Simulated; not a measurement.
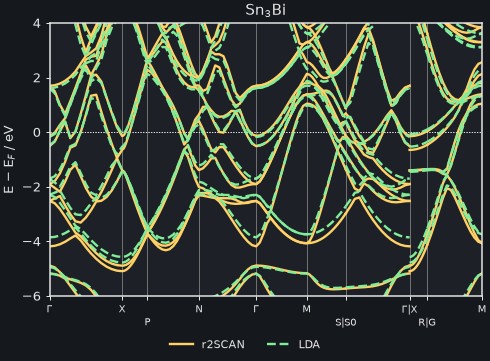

Band structures of Sn$_{3}$Bi, space group I4/mmm (No. 139), 4 atoms in the cell, by two methods on the same cell. Each is counted from its own Fermi level.

> What changes from one method to the other?

Both give a metal. The 7 bands that come within 1 eV of the Fermi level differ by 0.12 eV on average and by 0.33 eV at most (between S0 and Γ).

Settings. r2SCAN: DFT r2SCAN, scalar-relativistic, plane waves, PAW, no spin polarisation, 12×12×12 k mesh, 500 eV cutoff. LDA: DFT LDA, scalar-relativistic, plane waves, PAW, no spin polarisation, 12×12×12 k mesh, 420 eV cutoff.

Spin-orbit coupling is left out, which matters for Bi.

Wall times with 4 atoms in the input: LDA single point, 3.5 min; r2SCAN single point, 6.1 min. They ran on one thread of Intel Xeon at 2.7 GHz. This isn't a like-for-like benchmark. The hosts were shared, and the program was a development build.
